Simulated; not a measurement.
# MgF2 (Sellaite, P4_2/mnm): zone-centre modes under pressure

Aim: how do the optical modes of MgF2 (Sellaite, P4_2/mnm) move with volume?

Main program and level: unnamed code; DFT LDA, scalar-relativistic, plane waves, PAW; PAW set soft_1.

## Step 1: Starting point

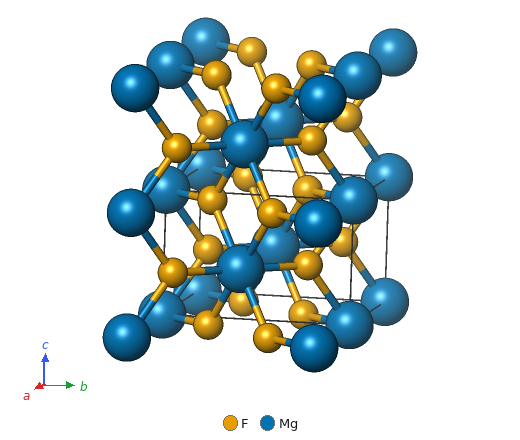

The starting structure, seen slightly off an axis (fluorine orange, magnesium blue). 2×1×2 cells are drawn. Some periodic images of atoms are drawn too.

## Step 2: Bringing the structure to rest

Harmonic phonons are second derivatives at a point where the forces vanish, and they are wanted at zero stress, so atoms and cell are relaxed first.

input.yaml reads:

```yaml
crystal:
  lattice:
    - [4.625, 0.0, 0.0]
    - [0.0, 4.625, 0.0]
    - [0.0, 0.0, 3.052]
  atoms:
    - { symbol: F, position: [0.303, 0.303, 0.0] }
    - { symbol: F, position: [0.197, 0.803, 0.5] }
    - { symbol: F, position: [0.697, 0.697, 0.0] }
    - { symbol: F, position: [0.803, 0.197, 0.5] }
    - { symbol: Mg, position: [0.0, 0.0, 0.0] }
    - { symbol: Mg, position: [0.5, 0.5, 0.5] }
kpoints:
  mp_grid: { grid: [6, 6, 8] }
hamiltonian:
  xc: lda
  pseudopotentials: { kind: paw, paw: { folder: soft_1 }, xc_functional: pbe }
scf:
  occupations: { method: gaussian, width: 0.02 }
output:
  forces: true
  stress: true
  eigenvalues: true
relax:
  adjacent_minimum: "off"
  f_tol: 0.005
  max_steps: 80
  cell: { stress_tol: 0.05 }
```

Started as:

```bash
$ dft run input.yaml --threads 4 --pin off --max-ram 16384MiB --backend cpu --events-out ev --progress --plain --runs-dir out
```

Numbers of over 12 decimals in the logs are rounded to 6 here.

What it wrote:

```text
Engine: dft, x86_64-unknown-linux-gnu
Pseudopotentials: kind: paw
Pseudopotential: F, paw, valence charge 7, recommended cutoff 420 eV (normal), soft_1/F.paw
Pseudopotential: Mg, paw, valence charge 10, recommended cutoff 420 eV (normal), soft_1/Mg.paw
Functional definition: SPW92
  exchange = slater_x
  correlation = pw_c
Crystal: 6 atoms, lattice volume = 65.284 Å³
Basis set: ecut = 420 eV, 1259 PW (Γ)
Bands: 30, of which v1, the nominal top of the filled ones, is band 24 counted from 1 (23 counted from 0)
Symmetry: 16 space group operations
Space group: P42/mnm (ITA 136), of the structure as read, at distance tolerance 4.0e-5 Å
k-points: 50 of 288
Non-local potential: F, projectors of the file, l = 0: 2, l = 1: 2, l = 2: 1
Non-local potential: Mg, projectors of the file, l = 0: 3, l = 1: 2, l = 2: 1
PAW form: soft (Blöchl's): semilocal exchange-correlation on the pseudo side does not see the compensation charge
PAW frozen core: F, regenerated for the run's functional, and the local potential with it (the file was generated under x = pbe(κ = 0.804, μ = 0.219515), c = pbe(β = 0.066725))
PAW frozen core: Mg, regenerated for the run's functional, and the local potential with it (the file was generated under x = pbe(κ = 0.804, μ = 0.219515), c = pbe(β = 0.066725))
PAW one-centre angular grid: F, 110 points (default); XC on 64 Gauss nodes
PAW one-centre angular grid: Mg, 110 points (default); XC on 64 Gauss nodes
Initial density: superposition of atomic densities (chi_scale 0.1, normalization cell, long waves kept (reshape's long-wave potential 0.01 eV rms))
Initial wavefunctions: pseudopotential atomic-orbital guess
Functional: x = slater, c = lda
SCF iter   1: F=—  HF=-6990.983083 eV  |F-HF|=—  |Δ(HF+E_count)|=         —  Δρ=1.18e-1  dr2=6.17e0  ethr=3.10e-3  ⟨swp⟩=6.0  Hψ=7230  notcnv=0
preconditioner: auto → Resta (q_TF=auto, 2.592 Å⁻¹)  ε∞=3.0  [insulator: Δε(μ)=5.449 eV  Ē_g=18.381 eV  σ=0.020 eV  W_gap=1.00  n_scr=18 (ndim 8)  ℏωp=26.0 eV  f_vac=0.001  D(μ)=0.00/eV (n_scr^D=0)  ε∞_Penn≈3.0]
SCF iter   2: F=—  HF=-6989.045167 eV  |F-HF|=—  |Δ(HF+E_count)|=    1.94e0  Δρ=4.78e-2  dr2=1.29e0  ethr=3.10e-3  ⟨swp⟩=3.0  Hψ=3378  notcnv=0  defer=99
SCF iter   3: F=—  HF=-6988.729570 eV  |F-HF|=—  |Δ(HF+E_count)|=   3.16e-1  Δρ=1.91e-2  dr2=2.65e-1  ethr=2.68e-3  ⟨swp⟩=3.4  Hψ=2727  notcnv=0  defer=99
SCF iter   4: F=—  HF=-6988.637863 eV  |F-HF|=—  |Δ(HF+E_count)|=   9.17e-2  Δρ=3.72e-3  dr2=1.13e-2  ethr=5.53e-4  ⟨swp⟩=3.2  Hψ=2453  notcnv=0  defer=99
SCF iter   5: F=—  HF=-6988.635192 eV  |F-HF|=—  |Δ(HF+E_count)|=   2.67e-3  Δρ=1.30e-3  dr2=7.21e-4  ethr=2.36e-5  ⟨swp⟩=3.5  Hψ=2911  notcnv=0  defer=93
SCF iter   6: F=—  HF=-6988.635339 eV  |F-HF|=—  |Δ(HF+E_count)|=   1.46e-4  Δρ=1.42e-4  dr2=9.79e-6  ethr=1.50e-6  ⟨swp⟩=1.1  Hψ=1415  notcnv=0  defer=93
SCF iter   7: F=—  HF=-6988.635342 eV  |F-HF|=—  |Δ(HF+E_count)|=   3.43e-6  Δρ=2.03e-5  dr2=1.72e-7  ethr=2.04e-8  ⟨swp⟩=2.1  Hψ=2244  notcnv=0  defer=92
SCF iter   8: F=-6988.635342 eV  HF=-6988.635342 eV  |F-HF|=3.60e-9  |Δ(HF+E_count)|=   1.35e-7  Δρ=2.83e-6  dr2=5.47e-9  ethr=2.08e-10  ⟨swp⟩=10.4  Hψ=6927  notcnv=0
SCF 1 converged in 8 iterations: F = -6988.635342 eV  dr2 = 5.47e-9
  greatest PAW one-centre occupation: 1.000 electrons in one spin orbital (limit 2), on the Mg atom at site 5 (counted from 0), in its partial waves of l = 1
relax step   1: F+E_penalty+E_count = -6988.63534211 eV  Δ(F+E_penalty+E_count) = +0.000e0 eV  max|allowed force component| = 4.148e-2 eV/Å  Δτ_max = 0.0000 Å  P = -4.385 GPa  Ω = 65.284 Å³  (8 SCF iters, dr2 threshold 1.00e-7 eV, accepted)
Crystal: 6 atoms, lattice volume = 64.308 Å³
Basis set: ecut = 420 eV, 1227 PW (Γ)
Initial density: handed on by an earlier stage of this run
Initial wavefunctions: those handed on with the density
iter 1 solved again at ethr=2.25e-6 eV; its pass at ethr=3.10e-3 eV (dr2=1.08e-3 eV) is discarded
SCF iter   1: F=—  HF=-6988.661652 eV  |F-HF|=—  |Δ(HF+E_count)|=         —  Δρ=1.29e-3  dr2=1.10e-3  ethr=2.25e-6  ⟨swp⟩=1.7  Hψ=7418  notcnv=0
preconditioner: auto → Resta (q_TF=auto, 2.598 Å⁻¹)  ε∞=2.8  [insulator: Δε(μ)=6.880 eV  Ē_g=19.405 eV  σ=0.020 eV  W_gap=1.00  n_scr=18 (ndim 8)  ℏωp=26.2 eV  f_vac=0.073  D(μ)=0.00/eV (n_scr^D=0)  ε∞_Penn≈2.8]
SCF iter   2: F=—  HF=-6988.661210 eV  |F-HF|=—  |Δ(HF+E_count)|=   4.42e-4  Δρ=7.13e-4  dr2=3.98e-4  ethr=2.25e-6  ⟨swp⟩=2.0  Hψ=2324  notcnv=0
SCF iter   3: F=—  HF=-6988.661033 eV  |F-HF|=—  |Δ(HF+E_count)|=   1.77e-4  Δρ=1.98e-4  dr2=2.76e-5  ethr=8.29e-7  ⟨swp⟩=2.8  Hψ=2579  notcnv=0
SCF iter   4: F=—  HF=-6988.661024 eV  |F-HF|=—  |Δ(HF+E_count)|=   8.79e-6  Δρ=1.09e-4  dr2=3.45e-6  ethr=5.75e-8  ⟨swp⟩=2.0  Hψ=2262  notcnv=0
SCF iter   5: F=-6988.661023 eV  HF=-6988.661023 eV  |F-HF|=3.14e-8  |Δ(HF+E_count)|=   8.82e-7  Δρ=2.19e-5  dr2=2.01e-7  ethr=1.25e-9  ⟨swp⟩=7.0  Hψ=6772  notcnv=0
SCF 2 converged in 5 iterations: F = -6988.661023 eV  dr2 = 2.01e-7
relax step   2: F+E_penalty+E_count = -6988.66102326 eV  Δ(F+E_penalty+E_count) = -2.568e-2 eV  max|allowed force component| = 1.706e-2 eV/Å  Δτ_max = 0.0015 Å  P = -2.807 GPa  Ω = 64.308 Å³  energy of the carried Pulay correction = +3.732e-3 eV  (5 SCF iters, dr2 threshold 6.00e-7 eV, accepted)
Crystal: 6 atoms, lattice volume = 62.652 Å³
Basis set: ecut = 420 eV, 1203 PW (Γ)
iter 1 solved again at ethr=6.56e-6 eV; its pass at ethr=3.10e-3 eV (dr2=3.15e-3 eV) is discarded
SCF iter   1: F=—  HF=-6988.683380 eV  |F-HF|=—  |Δ(HF+E_count)|=         —  Δρ=2.17e-3  dr2=3.16e-3  ethr=6.56e-6  ⟨swp⟩=1.7  Hψ=7415  notcnv=0
preconditioner: auto → Resta (q_TF=auto, 2.610 Å⁻¹)  ε∞=2.8  [insulator: Δε(μ)=7.059 eV  Ē_g=19.667 eV  σ=0.020 eV  W_gap=1.00  n_scr=18 (ndim 8)  ℏωp=26.5 eV  f_vac=0.067  D(μ)=0.00/eV (n_scr^D=0)  ε∞_Penn≈2.8]
SCF iter   2: F=—  HF=-6988.682065 eV  |F-HF|=—  |Δ(HF+E_count)|=   1.31e-3  Δρ=1.18e-3  dr2=1.13e-3  ethr=6.56e-6  ⟨swp⟩=2.0  Hψ=2811  notcnv=0
SCF iter   3: F=—  HF=-6988.681563 eV  |F-HF|=—  |Δ(HF+E_count)|=   5.02e-4  Δρ=3.93e-4  dr2=9.17e-5  ethr=2.36e-6  ⟨swp⟩=2.1  Hψ=2450  notcnv=0
SCF iter   4: F=—  HF=-6988.681533 eV  |F-HF|=—  |Δ(HF+E_count)|=   2.95e-5  Δρ=2.12e-4  dr2=1.32e-5  ethr=1.91e-7  ⟨swp⟩=2.0  Hψ=2295  notcnv=0
SCF iter   5: F=-6988.681529 eV  HF=-6988.681529 eV  |F-HF|=1.45e-7  |Δ(HF+E_count)|=   3.98e-6  Δρ=3.97e-5  dr2=5.62e-7  ethr=1.25e-9  ⟨swp⟩=4.5  Hψ=7112  notcnv=0
SCF 3 converged in 5 iterations: F = -6988.681529 eV  dr2 = 5.62e-7
relax step   3: F+E_penalty+E_count = -6988.68152943 eV  Δ(F+E_penalty+E_count) = -2.051e-2 eV  max|allowed force component| = 5.244e-3 eV/Å  Δτ_max = 0.0005 Å  P = +0.129 GPa  Ω = 62.652 Å³  energy of the carried Pulay correction = +1.019e-2 eV  (5 SCF iters, dr2 threshold 6.00e-7 eV, accepted)
[...]
relax step   4: F+E_penalty+E_count = -6988.68140560 eV  Δ(F+E_penalty+E_count) = +1.238e-4 eV  max|allowed force component| = 5.642e-3 eV/Å  Δτ_max = 0.0014 Å  P = +0.031 GPa  Ω = 62.700 Å³  energy of the carried Pulay correction = +1.000e-2 eV  (4 SCF iters, dr2 threshold 8.97e-8 eV, accepted)
[...]
relax step   5: F+E_penalty+E_count = -6988.68132584 eV  Δ(F+E_penalty+E_count) = +7.976e-5 eV  max|allowed force component| = 6.097e-4 eV/Å  Δτ_max = 0.0007 Å  P = +0.001 GPa  Ω = 62.723 Å³  energy of the carried Pulay correction = +9.906e-3 eV  (5 SCF iters, dr2 threshold 1.99e-9 eV, accepted)
[...]
relax step   6: F+E_penalty+E_count = -6988.67349992 eV  Δ(F+E_penalty+E_count) = +7.826e-3 eV  max|allowed force component| = 4.691e-4 eV/Å  Δτ_max = 0.0000 Å  P = -0.255 GPa  Ω = 62.723 Å³  stress off target by 2.57e-1 GPa  SCF on the basis re-selected at this cell (its energy is not comparable with the rows above)  (6 SCF iters)
[...]
relax step   7: F+E_penalty+E_count = -6988.67415712 eV  Δ(F+E_penalty+E_count) = -6.572e-4 eV  max|allowed force component| = 5.930e-4 eV/Å  Δτ_max = 0.0004 Å  P = -0.000 GPa  Ω = 62.584 Å³  energy of the carried Pulay correction = +5.460e-4 eV  (4 SCF iters, dr2 threshold 1.66e-7 eV, accepted)
iter 1 solved again at ethr=9.30e-8 eV; its pass at ethr=3.10e-3 eV (dr2=4.46e-5 eV) is discarded
SCF iter   1: F=—  HF=-6988.673578 eV  |F-HF|=—  |Δ(HF+E_count)|=         —  Δρ=3.79e-5  dr2=1.97e-7  ethr=9.30e-8  ⟨swp⟩=3.0  Hψ=11214  notcnv=0
preconditioner: auto → Resta (q_TF=auto, 2.610 Å⁻¹)  ε∞=2.8  [insulator: Δε(μ)=7.081 eV  Ē_g=19.683 eV  σ=0.020 eV  W_gap=1.00  n_scr=18 (ndim 8)  ℏωp=26.6 eV  f_vac=0.071  D(μ)=0.00/eV (n_scr^D=0)  ε∞_Penn≈2.8]
SCF iter   2: F=—  HF=-6988.673578 eV  |F-HF|=—  |Δ(HF+E_count)|=   2.73e-8  Δρ=1.27e-5  dr2=2.54e-8  ethr=4.11e-10  ⟨swp⟩=2.0  Hψ=2518  notcnv=0
SCF iter   3: F=—  HF=-6988.673578 eV  |F-HF|=—  |Δ(HF+E_count)|=   1.19e-9  Δρ=6.50e-6  dr2=6.34e-9  ethr=5.28e-11  ⟨swp⟩=1.0  Hψ=1500  notcnv=0
SCF iter   4: F=—  HF=-6988.673578 eV  |F-HF|=—  |Δ(HF+E_count)|=  4.82e-11  Δρ=3.97e-7  dr2=1.32e-10  ethr=1.32e-11  ⟨swp⟩=1.0  Hψ=1500  notcnv=0
SCF iter   5: F=-6988.673578 eV  HF=-6988.673578 eV  |F-HF|=3.64e-12  |Δ(HF+E_count)|=  1.73e-11  Δρ=8.03e-8  dr2=2.02e-12  ethr=1.00e-12  ⟨swp⟩=4.7  Hψ=5268  notcnv=0
SCF 8 converged in 5 iterations: F = -6988.673578 eV  dr2 = 2.02e-12
relax step   8: F+E_penalty+E_count = -6988.67357784 eV  Δ(F+E_penalty+E_count) = +5.793e-4 eV  max|allowed force component| = 6.082e-4 eV/Å  Δτ_max = 0.0000 Å  P = -0.011 GPa  Ω = 62.584 Å³  stress off target by 1.14e-2 GPa  SCF on the basis re-selected at this cell (its energy is not comparable with the rows above)  (5 SCF iters)
basis re-selected at this cell: Δ(F+E_penalty+E_count) = +5.793e-4 eV, ΔP = -0.011 GPa vs the last step (what re-selecting the basis moved, of the pressure what is left beyond the Pulay correction that the steps carried, after the strain that the cell walked since its last selection, with what the two solves' SCF thresholds leave and, on support functions, any second-order correction that the steps lacked; it is no m [...]
SCF converged after 5 iterations
Free energy (F): -6988.673578 eV
Harris-Foulkes:  -6988.673578 eV  (|F-HF|=3.64e-12)
Internal energy: -6988.673578 eV  (E = F + TS)
E sigma→0 (E₀):  -6988.673578 eV
Fermi energy:    5.945837 eV
--- Per-component energies (eV) ---
  E_band       = -811.761245
  E_kinetic    = 936.305657
  E_local      = -5431.209496  (includes V_loc(G=0)·N_el)
  E_nonlocal   = 748.519040
  E_hartree    = 1890.867329
  E_xc         = -357.517511
  E_vxc        = -463.376223  (∫ρ·V_xc dr)
  E_paw        = -1328.024949  (= ΣΔE_a)
  E_vpaw       = -383.736696  (= ΣTr[D̂ρ^β])
  E_aug_tail   = 0.001925  (compensation charges beyond the density's cutoff)
  E_ewald      = -3448.369538
  E_core_change = 0.753966  (= ΣΔE_core)
  E_smearing   = -0.000000  (= −TS)
  E_closure    = 0.000000  (closes the sum)
  Σ components = -6988.673578   (vs F -6988.673578, Δ=0.00e0)
--- Forces (eV/Å), atoms counted from 1 ---
  atom   1  F      0.00060816     0.00060816     0.00000000
  atom   2  F     -0.00060816     0.00060816    -0.00000000
  atom   3  F     -0.00060816    -0.00060816    -0.00000000
  atom   4  F      0.00060816    -0.00060816     0.00000000
  atom   5  Mg    -0.00000000     0.00000000    -0.00000000
  atom   6  Mg    -0.00000000    -0.00000000    -0.00000000
  max |Σ_I F_I| component: 4.34e-19 eV/Å
--- Stress (GPa, compression-positive) ---
       -0.010820       0.000000       0.000000
        0.000000      -0.010820       0.000000
        0.000000       0.000000      -0.011434
  P = ⅓ Tr σ = -0.0110 GPa (-0.110 kbar)
--- Band table (eV; the first three rows and the last of 50) ---
  k-point 0: bands = [... 20 lower, 1.6545, 2.0749, 2.0749, 2.4052, 9.4865, 14.5418, 14.5418, 15.9190, ... 2 higher]
  k-point 1: bands = [... 20 lower, 1.3387, 2.0173, 2.0173, 2.3211, 9.9653, 14.9024, 14.9024, 16.1454, ... 2 higher]
  k-point 2: bands = [... 20 lower, 0.7019, 1.8535, 1.8535, 2.0676, 11.1570, 15.7964, 15.7964, 16.3075, ... 2 higher]
  k-point 49: bands = [... 20 lower, 1.7461, 1.7461, 1.8975, 1.8975, 15.5467, 15.5467, 15.8195, 15.8195, ... 2 higher]
--- Relaxed structure (6 steps of the walk, 6 accepted, 2 SCFs on fresh bases) ---
  F+E_penalty+E_count = -6988.67357784 eV   max|allowed force component| = 6.082e-4 eV/Å   (the final SCF, on the basis selected at the relaxed cell)
  cell:  # Å, volume = 62.5843 Å³
    - [4.557084, 0, 0.0]
    - [0, 4.557084, 0.0]
    - [0.0, 0.0, 3.013641]
  atoms:
    - { symbol: F, position: [0.302989, 0.302989, 0.0] }
    - { symbol: F, position: [0.197011, 0.802989, 0.5] }
    - { symbol: F, position: [0.697011, 0.697011, 0.0] }
    - { symbol: F, position: [0.802989, 0.197011, 0.5] }
    - { symbol: Mg, position: [0, 0, 0.0] }
    - { symbol: Mg, position: [0.500000, 0.500000, 0.5] }
```

The job ended after 5.1 s (4 threads of Intel Xeon 6975P-C (Granite Rapids), shared host; peak memory 0.45 GiB; 18 s of CPU time).

Step by step:

| step | energy less that of the first step (eV) | largest force component (eV/Å) | pressure (GPa) | volume (Å³) |
| --- | --- | --- | --- | --- |
| 1 | 0.0000 | 0.0415 | -4.38 | 65.28 |
| 2 | -0.0257 | 0.0171 | -2.81 | 64.31 |
| 3 | -0.0462 | 0.0052 | 0.13 | 62.65 |
| 4 | -0.0461 | 0.0056 | 0.03 | 62.70 |
| 5 | -0.0460 | 0.0006 | 0.00 | 62.72 |
| 6* | -0.0382 | 0.0005 | -0.25 | 62.72 |
| 7 | -0.0388 | 0.0006 | 0.00 | 62.58 |
| 8* | -0.0382 | 0.0006 | -0.01 | 62.58 |

Relaxation steps marked * repeat the geometry before them on a plane-wave basis chosen anew for their cell, so energy and pressure can jump there.

Forces are held to the 16 operations that the run works with; a distortion that breaks them can't arise in this run.

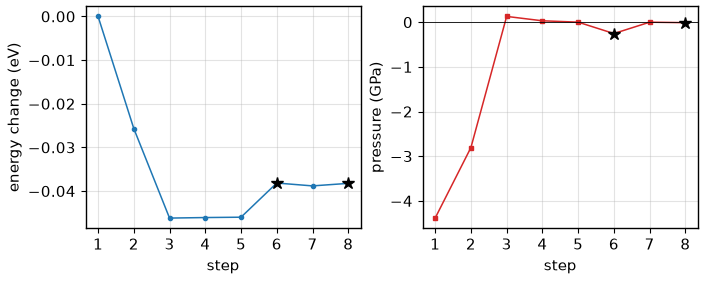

Energy and pressure along the relaxation. Stars mark steps on a basis chosen anew.

| conventional cell, symmetrised | before | after | change |
| --- | --- | --- | --- |
| a (Å) | 4.625 | 4.557 | -1.5 % |
| b (Å) | 4.625 | 4.557 | -1.5 % |
| c (Å) | 3.052 | 3.014 | -1.3 % |
| volume (Å³/atom) | 10.88 | 10.43 | -4.1 % |

Final coordinates:

```xyz
6
Lattice="4.5571 0.0000 0.0000 0.0000 4.5571 0.0000 0.0000 0.0000 3.0136" Properties=species:S:1:pos:R:3 pbc="T T T"
F     1.3807    1.3807    0.0000
F     0.8978    3.6593    1.5068
F     3.1763    3.1763    0.0000
F     3.6593    0.8978    1.5068
Mg    0.0000    0.0000    0.0000
Mg    2.2785    2.2785    1.5068
```

This step gave:

* pressure: -0.01102 GPa
* gap on the k-mesh: 7.081 eV
* volume per atom: 10.43 Å³

In this step the volume went from 10.88 to 10.43 Å³/atom.

## Step 3: Tight relaxation

Phonons need small forces and stress, so the relaxation is finished with tight tolerances on 8×8×8 k points.

input.yaml reads:

```yaml
crystal:
  lattice:
    - [4.5570840272, 0.0, 0.0]
    - [0.0, 4.5570840272, 0.0]
    - [0.0, 0.0, 3.0136406216]
  atoms:
    - { symbol: F, position: [0.3029892288, 0.3029892288, 0.0] }
    - { symbol: F, position: [0.1970107712, 0.8029892288, 0.5] }
    - { symbol: F, position: [0.6970107712, 0.6970107712, 0.0] }
    - { symbol: F, position: [0.8029892288, 0.1970107712, 0.5] }
    - { symbol: Mg, position: [0.0, 0.0, 0.0] }
    - { symbol: Mg, position: [0.5, 0.5, 0.5] }
kpoints:
  mp_grid: { grid: [8, 8, 8] }
hamiltonian:
  xc: lda
  pseudopotentials: { kind: paw, paw: { folder: soft_1 }, xc_functional: pbe }
scf:
  occupations: { method: fixed }
output:
  forces: true
  stress: true
  eigenvalues: true
relax:
  adjacent_minimum: "off"
  f_tol: 0.001
  max_steps: 60
  cell: { stress_tol: 0.01 }
```

What it wrote:

```text
[...]
Crystal: 6 atoms, lattice volume = 62.584 Å³
Basis set: ecut = 420 eV, 1203 PW (Γ)
Bands: 30, of which v1, the nominal top of the filled ones, is band 24 counted from 1 (23 counted from 0)
Symmetry: 16 space group operations
[...]
k-points: 75 of 512
[...]
cell:  # Å, volume = 62.5822 Å³
    - [4.556993, 0.0, 0.0]
    - [0.0, 4.556993, 0.0]
    - [0.0, 0.0, 3.013658]
  atoms:
    - { symbol: F, position: [0.302994, 0.302994, 0.0] }
    - { symbol: F, position: [0.197006, 0.802994, 0.500000] }
    - { symbol: F, position: [0.697006, 0.697006, 0.0] }
    - { symbol: F, position: [0.802994, 0.197006, 0.500000] }
    - { symbol: Mg, position: [0, 0, 0.0] }
    - { symbol: Mg, position: [0.5, 0.5, 0.500000] }
[key lines of the parts left out:]
SCF converged after 7 iterations
Free energy (F): -6988.673555 eV
Fermi energy:    2.405494 eV
P = ⅓ Tr σ = -0.0074 GPa (-0.074 kbar)
```

Elapsed: 2.8 s, on 4 threads; peak memory 0.47 GiB.

Little changed from the start: no atom moved by 0.005 Å and no cell edge by 0.1 %.

This step gave:

```yaml
pressure: -0.007391 GPa
gap_on_the_k_mesh: 7.082 eV
```

The largest force component left is 0.35 meV/Å and the pressure is -0.007 GPa, within the tolerances set. The cell now holds 10.43 Å³/atom.

[end of part 1 of 3]

[Logs are printed without paths, hosts, clocks, repeated set-up lines and the standing remarks that a program may print on its own settings, such as how far it seeks lower states.]

[Hosts, paths, dates, database ids (printed as entryN), source tags and the programs' standing remarks are cut or masked in the printed files.]
